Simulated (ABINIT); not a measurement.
# BeSe: electron bands

BeSe (space group F4̄3m, No. 216), a = 5.070 Å. The plot shows bands computed with PBE in ABINIT (a plane-wave cutoff of 1333 eV). Dots are the computed points. Zero is the top of the valence band.

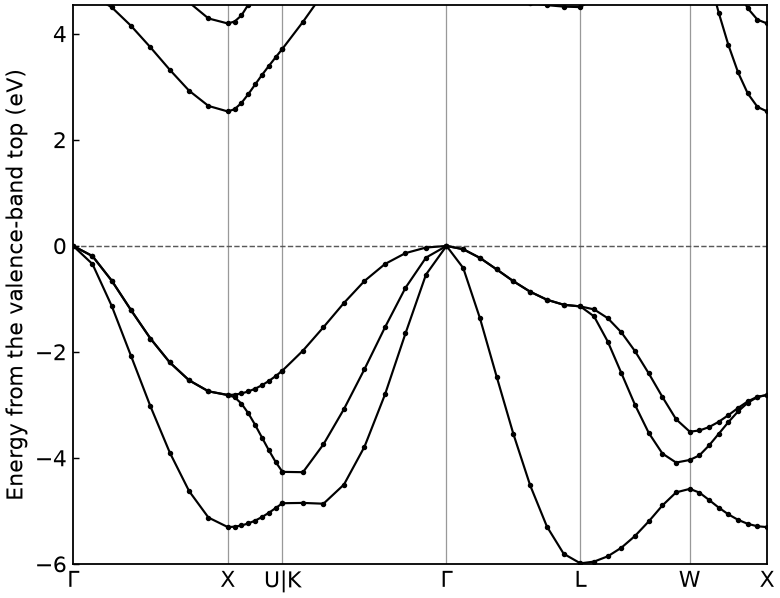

**Where on the path is the highest filled state?** At Γ.

**Where does the lowest empty state lie?** At X.

**Is the gap on this path direct, and how large is it?** Indirect, 2.54 eV; the smallest vertical gap is 4.70 eV.

PBE as a rule gives too small a gap, so the measured one is probably larger. The run leaves out spin–orbit coupling, which splits some of these bands by up to a few tenths of an eV.

Wall times in the study that this comes from, which may hold more runs than are used here (ABINIT, PBE, BeSe, 2 atoms, cutoff 49 Ha), all on 4 MPI ranks of Intel Xeon Platinum 8259CL at 2.50GHz (Skylake/Cascade Lake), shared host:

| run | k-mesh | wall time |
| --- | --- | --- |
| SCF | 8×8×8 | 29 s |
| bands | – | 22 s |

Each time is that of one step. Some steps read the files of earlier runs, which need not all be listed here.
